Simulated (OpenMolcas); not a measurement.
**NH (imidogen): a chain of runs**

We compute a single-point energy (UHF/3-21G), then a single-point energy (CASSCF(4,4)/3-21G), then the energy (CASPT2(4,4)/3-21G), then a single-point energy (SC-NEVPT2(4,4)/3-21G), then a single-point energy (MRCI(4,4)/3-21G) of NH (imidogen). 

The calculation is run with OpenMolcas 26.06.

1 further run of the same task is left out (set aside as unsound or not needed).

**Experimental background.**

Q: What is the bond length?
A: The isotope-independent Born–Oppenheimer equilibrium distance is 103.606721 ± 0.000013 pm, derived from a Dunham analysis of rotational and ro-vibrational data for NH, ¹⁵NH, ND and ¹⁵ND [1].

Q: What are the rotational constants of ¹⁵ND?
A: Millimetre and submillimetre-wave spectroscopy of a discharge in ¹⁵N₂, D₂ and argon, in a cell cooled by liquid nitrogen, gives B₀ = 261083.4809 ± 0.0096 MHz and B₁ = 253597.797 ± 0.024 MHz, with 1σ statistical errors [1]. Zero-point motion places B₀ about 1.4 % below the equilibrium constant, as half the step from B₀ to B₁ shows.

Q: How large is the spin-spin splitting?
A: For ¹⁵ND in v = 0, the same spectra give the electron spin-spin parameter λ₀ = 27544.852 ± 0.022 MHz [1]; the zero-field splitting D is 2λ.

Q: What are the hyperfine constants?
A: In v = 0 of ¹⁵ND, the Fermi contact constants b_F are −26.519 ± 0.020 MHz for ¹⁵N and −10.062 ± 0.021 MHz for D, and the dipolar constants c are 95.154 ± 0.056 MHz and 14.236 ± 0.078 MHz [1]. The deuterium quadrupole coupling eQq is 0.271 ± 0.093 MHz [1], so its 1σ error is about a third of the value.

Q: Where does NH emit?
A: A peak at 336.0 nm in the optical emission of an Ar/H₂/N₂ hollow cathode discharge is attributed, with reference to earlier work, to the A ³Π–X ³Σ⁻ band [2]. It is the position of an emission band, not a vertical excitation energy.

Sources

[1] "The rotational spectrum of $^{15}$ND. Isotopic-independent Dunham-type analysis of the imidogen radical" (2018, arXiv:1811.02370)
[2] "Generation of Ammonia in a Pulsed Hollow Cathode Discharge Operated in an Ar/H2/N2 Gas Mixture Detected by Fourier Transform Infrared" (2024, doi:10.1021/acssuschemeng.4c08054)

This is context; the session makes no direct comparison.

### 1 The structure to begin with

NH: 2 atoms, total charge 0, spin state triplet. As SMILES, `[NH]`. The N1–H2 distance was set to 2.591 Å, away from the relaxed value.

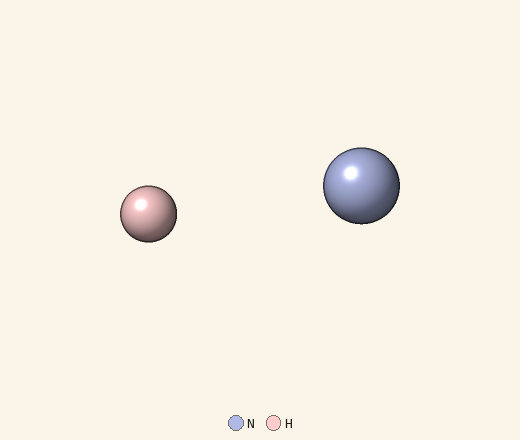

The structure, seen from a chosen angle (nitrogen light blue, hydrogen pink).

### 2 A single-point energy at UHF/3-21G (run 1)

Contents of step1.input:

```
* HN Hartree-Fock
>>> EXPORT MOLCAS_PRINT=2
&gateway
baslib
$CurrDir
coord
2
angstrom
N        0.000000       0.000000      -1.554290
H        0.000000       0.000000       1.036210
basis
3-21G
group
NoSym
&seward
&scf
uhf
spin
3
scramble
0.25
prorbitals
1 1
```

The basis set 3-21G is read from a file made from the Basis Set Exchange's data (not shown).

On the command line:

```console
$ export MOLCAS_MEM=1860
$ pymolcas step1.input > step1.log
```

Standard output:

```text
--- Start Module: gateway ---
[...]
--- Stop Module: gateway /rc=_RC_ALL_IS_WELL_ ---
--- Start Module: seward ---
[...]
      Basis functions           11
--- Stop Module: seward /rc=_RC_ALL_IS_WELL_ ---
--- Start Module: scf ---
[...]
       Convergence after  37 Iterations
[...]
::    Total SCF energy                                -54.5298094734
[...]
      Total spin, S                                     1.2949941294
[...]
      Total electronic charge=    8.000000
      Total            charge=   -0.000000
[...]
      Dipole Moment (debye):
      Origin of the operator (angstrom)=    0.0000    0.0000   -1.3804
                   X= -5.8981E-06               Y=  3.4147E-06               Z= -3.0578E-02           Total=  3.0578E-02
      Quadrupole Moment (debye*angstrom):
[...]
--- Stop Module: scf /rc=_RC_ALL_IS_WELL_ ---
[...]
```

Wall time 1.8 s (1 thread of Arm Neoverse V2, shared host); peak memory 0.37 GiB.

### 3 The energy at CASSCF(4,4)/3-21G (run 2)

Contents of step2.inp:

```
* HN CASSCF
>>> EXPORT MOLCAS_PRINT=2

&gateway
  baslib=$CurrDir
  coord
  2
  angstrom
  N        0.000000       0.000000      -1.554290
  H        0.000000       0.000000       1.036210
  basis=3-21G
  group=NoSym

&seward

&rasscf
  fileorb=$CurrDir/step1.UnaOrb
  spin=3
  nactel=4 0 0
  inactive=2
  ras2=4
  orblisting=Nothing
```

The basis set 3-21G is read from a file made from the Basis Set Exchange's data (not shown).

On the command line:

```console
$ export MOLCAS_MEM=1860
$ pymolcas step2.inp > step2.log
```

Standard output:

```text
--- Start Module: gateway ---
[...]
--- Stop Module: gateway /rc=_RC_ALL_IS_WELL_ ---
--- Start Module: seward ---
[...]
      Basis functions           11
--- Stop Module: seward /rc=_RC_ALL_IS_WELL_ ---
--- Start Module: rasscf ---
[...]
      Number of active orbitals                  4
[...]
      Spin quantum number                      1.0
[...]
      Active orbitals                            4
[...]
      Number of CSFs                            15
[...]
      Number of root(s) required                 1
[...]
      Convergence after  7 iterations
[...]
      printout of CI-coefficients larger than  0.05 for root  1
      energy=     -54.601782
      conf/sym  1111     Coeff  Weight
             1  2uu0   0.66939 0.44808
             6  uduu   0.38480 0.14807
             9  uudu  -0.22216 0.04936
            10  uuud  -0.31418 0.09871
            15  0uu2  -0.50575 0.25578
      Natural orbitals and occupation numbers for root  1
      sym 1:   1.192298   1.000000   1.000000   0.807702
      ************************************************************************************************************************
      *                                                    Final results                                                     *
[...]
::    RASSCF root number  1 Total energy:    -54.60178192
[...]
      Total electronic charge=    8.000000
      Total            charge=   -0.000000
[...]
      Dipole Moment (debye):
      Origin of the operator (angstrom)=    0.0000    0.0000   -1.3804
                   X= -4.9288E-09               Y=  3.0040E-09               Z=  8.5825E-03           Total=  8.5825E-03
      Quadrupole Moment (debye*angstrom):
[...]
--- Stop Module: rasscf /rc=_RC_ALL_IS_WELL_ ---
[...]
```

Wall time 1.4 s (1 thread of Arm Neoverse V2, shared host); peak memory 0.37 GiB.

### 4 The energy at CASPT2(4,4)/3-21G (run 3)

Contents of step3.input:

```
&GATEWAY
  BasLib=$CurrDir
  Coord
  2
  angstrom
  N        0.000000       0.000000      -1.554290
  H        0.000000       0.000000       1.036210
  Basis=3-21G
  Group=NoSym

&SEWARD

&RASSCF
  FileOrb=$CurrDir/step2.RasOrb
  Spin=3
  Nactel=4 0 0
  Inactive=2
  Ras2=4
  OrbListing=Nothing

&CASPT2
  Imaginary=0.1
  Frozen=1
```

The basis set 3-21G is read from a file made from the Basis Set Exchange's data (not shown).

On the command line:

```console
$ export MOLCAS_MEM=1860
$ pymolcas step3.input > step3.log
```

Standard output:

```text
--- Start Module: gateway ---
[...]
--- Stop Module: gateway /rc=_RC_ALL_IS_WELL_ ---
[...]
      Basis functions           11
[...]
--- Start Module: rasscf ---
[...]
      Number of active orbitals                  4
[...]
      Spin quantum number                      1.0
[...]
      Active orbitals                            4
[...]
      Number of CSFs                            15
[...]
      Number of root(s) required                 1
[...]
      Convergence after  4 iterations
[...]
      printout of CI-coefficients larger than  0.05 for root  1
      energy=     -54.601782
      conf/sym  1111     Coeff  Weight
             1  2uu0   0.66939 0.44808
             6  uduu   0.38480 0.14807
             9  uudu  -0.22216 0.04936
            10  uuud  -0.31418 0.09871
            15  0uu2  -0.50575 0.25578
      Natural orbitals and occupation numbers for root  1
      sym 1:   1.192298   1.000000   1.000000   0.807702
      ************************************************************************************************************************
      *                                                    Final results                                                     *
[...]
::    RASSCF root number  1 Total energy:    -54.60178192
[...]
      Total electronic charge=    8.000000
      Total            charge=   -0.000000
[...]
      Dipole Moment (debye):
      Origin of the operator (angstrom)=    0.0000    0.0000   -1.3804
                   X= -2.7462E-10               Y=  1.6427E-10               Z=  8.5868E-03           Total=  8.5868E-03
      Quadrupole Moment (debye*angstrom):
[...]
--- Stop Module: rasscf /rc=_RC_ALL_IS_WELL_ ---
--- Start Module: caspt2 ---
[...]
 ###    WARNING: User changed nr of frozen orbitals.                         ###
 ###############################################################################
[...]
      E2 (Variational):          -0.0296886743
      Total energy:             -54.6314705976
[...]
      Reference weight:           0.99221
[...]
::    CASPT2 Root  1     Total energy:    -54.63147060
[...]
--- Stop Module: caspt2 /rc=_RC_ALL_IS_WELL_ ---
[...]
```

It took 1.4 s on 1 thread of Arm Neoverse V2, shared host; peak memory 0.37 GiB.

### 5 A single-point energy at SC-NEVPT2(4,4)/3-21G (run 4)

Contents of step4.input:

```
&GATEWAY
 BasLib = $CurrDir
 Coord
 2
 angstrom
 N        0.000000       0.000000      -1.554290
 H        0.000000       0.000000       1.036210
 Basis = 3-21G
 Group = NoSym

&SEWARD

&RASSCF
 FileOrb = $CurrDir/step2.RasOrb
 Spin = 3
 Nactel = 4 0 0
 Inactive = 2
 Ras2 = 4
 OrbListing = Nothing

&CASPT2
 SC-NEVPT2
 Frozen = 1
```

The basis set 3-21G is read from a file made from the Basis Set Exchange's data (not shown).

On the command line:

```console
$ export MOLCAS_MEM=1860
$ pymolcas step4.input > step4.log
```

Standard output:

```text
--- Start Module: gateway ---
[...]
--- Stop Module: gateway /rc=_RC_ALL_IS_WELL_ ---
[...]
      Basis functions           11
[...]
--- Start Module: rasscf ---
[...]
      Number of active orbitals                  4
[...]
      Spin quantum number                      1.0
[...]
      Active orbitals                            4
[...]
      Number of CSFs                            15
[...]
      Number of root(s) required                 1
[...]
      Convergence after  4 iterations
[...]
      printout of CI-coefficients larger than  0.05 for root  1
      energy=     -54.601782
      conf/sym  1111     Coeff  Weight
             1  2uu0   0.66939 0.44808
             6  uduu   0.38480 0.14807
             9  uudu  -0.22216 0.04936
            10  uuud  -0.31418 0.09871
            15  0uu2  -0.50575 0.25578
      Natural orbitals and occupation numbers for root  1
      sym 1:   1.192298   1.000000   1.000000   0.807702
      ************************************************************************************************************************
      *                                                    Final results                                                     *
[...]
::    RASSCF root number  1 Total energy:    -54.60178192
[...]
      Total electronic charge=    8.000000
      Total            charge=   -0.000000
[...]
      Dipole Moment (debye):
      Origin of the operator (angstrom)=    0.0000    0.0000   -1.3804
                   X= -2.7462E-10               Y=  1.6427E-10               Z=  8.5868E-03           Total=  8.5868E-03
      Quadrupole Moment (debye*angstrom):
[...]
--- Stop Module: rasscf /rc=_RC_ALL_IS_WELL_ ---
--- Start Module: caspt2 ---
[...]
 ###    WARNING: User changed nr of frozen orbitals.                         ###
 ###############################################################################
[...]
      E2 (Variational):          -0.0264599081
[...]
      E2 (Variational):          -0.0264494274
      Total energy:             -54.6282313506
[...]
      Reference weight:           0.99399
[...]
::    SC-NEVPT2 Root  1     Total energy:    -54.62823135
[...]
--- Stop Module: caspt2 /rc=_RC_ALL_IS_WELL_ ---
[...]
```

It took 1.4 s on 1 thread of Arm Neoverse V2, shared host; peak memory 0.37 GiB.

### 6 A single-point energy at MRCI(4,4)/3-21G (run 5)

Contents of step5.input:

```
* HN MRCI

&GATEWAY
 BasLib=$CurrDir
 Coord
 2
 angstrom
 N        0.000000       0.000000      -1.554290
 H        0.000000       0.000000       1.036210
 Basis=3-21G
 Group=NoSym

&SEWARD

&RASSCF
 FileOrb=$CurrDir/step2.RasOrb
 Spin=3
 Nactel=4 0 0
 Inactive=2
 Ras2=4
 OrbListing=Nothing

&MOTRA
 LumOrb
 Frozen=1

&GUGA
 Electrons=6
 Spin=3
 Inactive=1
 Active=4
 CIAll=1

&MRCI
 SDCI
```

The basis set 3-21G is read from a file made from the Basis Set Exchange's data (not shown).

On the command line:

```console
$ export MOLCAS_MEM=1860
$ pymolcas step5.input > step5.log
```

Standard output:

```text
--- Start Module: gateway ---
[...]
--- Stop Module: gateway /rc=_RC_ALL_IS_WELL_ ---
[...]
      Basis functions           11
[...]
      Number of active orbitals                  4
[...]
      Spin quantum number                      1.0
[...]
      Active orbitals                            4
[...]
      Number of CSFs                            15
[...]
      Number of root(s) required                 1
[...]
      Convergence after  4 iterations
[...]
      printout of CI-coefficients larger than  0.05 for root  1
      energy=     -54.601782
      conf/sym  1111     Coeff  Weight
             1  2uu0   0.66939 0.44808
             6  uduu   0.38480 0.14807
             9  uudu  -0.22216 0.04936
            10  uuud  -0.31418 0.09871
            15  0uu2  -0.50575 0.25578
      Natural orbitals and occupation numbers for root  1
      sym 1:   1.192298   1.000000   1.000000   0.807702
      ************************************************************************************************************************
      *                                                    Final results                                                     *
[...]
::    RASSCF root number  1 Total energy:    -54.60178192
[...]
      Dipole Moment (debye):
      Origin of the operator (angstrom)=    0.0000    0.0000   -1.3804
                   X= -2.7462E-10               Y=  1.6427E-10               Z=  8.5868E-03           Total=  8.5868E-03
      Quadrupole Moment (debye*angstrom):
[...]
      *** WARNING: Default frozen orbitals is overwritten by user input.
      *** Default values:   1
[...]
--- Start Module: guga ---
[...]
--- Stop Module: guga /rc=_RC_ALL_IS_WELL_ ---
--- Start Module: mrci ---
[...]
       (But an ACPF correction will be computed)
       USE THE DEFAULT ACPF G-VALUE GFAC=  0.33333333333333331
[...]
                      CI ENERGY:   -54.63546063
[...]
                ACPF CORRECTION:    -0.00022555
[...]
      Total electronic charge=    8.000000
      Total            charge=   -0.000000
[...]
     ACPF CORRECTION:     -0.00022555
[...]
  CI State   1     Total energy:    -54.63546063     QDav:     -0.00033946     QACPF:     -0.00022555
[...]
--- Stop Module: mrci /rc=_RC_ALL_IS_WELL_ ---
[...]
```

It took 1.5 s on 1 thread of Arm Neoverse V2, shared host; peak memory 0.37 GiB.

### 7 What came out

```
                                                   quantity         value
                             run 1, UHF/3-21G: total energy  -54.52981 Eh
                            run 1, UHF/3-21G: dipole moment        0.03 D
       run 1, UHF/3-21G: HOMO energy (highest over α and β)     -13.10 eV
        run 1, UHF/3-21G: LUMO energy (lowest over α and β)       3.23 eV
                                     run 1, UHF/3-21G: ⟨S²⟩         2.972
                     run 2, CASSCF(4,4)/3-21G: total energy  -54.60178 Eh
   run 2, CASSCF(4,4)/3-21G: dipole moment (CASSCF density)        0.01 D
                     run 3, CASPT2(4,4)/3-21G: total energy  -54.63147 Eh
   run 3, CASPT2(4,4)/3-21G: dipole moment (CASSCF density)        0.01 D
                  run 4, SC-NEVPT2(4,4)/3-21G: total energy  -54.62823 Eh
run 4, SC-NEVPT2(4,4)/3-21G: dipole moment (CASSCF density)        0.01 D
                       run 5, MRCI(4,4)/3-21G: total energy  -54.63546 Eh
     run 5, MRCI(4,4)/3-21G: dipole moment (CASSCF density)        0.01 D
```

⟨S²⟩ (run 1, UHF/3-21G) is 2.97 where a pure triplet has 2.00: the reference is spin-contaminated. The run (run 1, UHF/3-21G) may have ended on a state above the lowest.
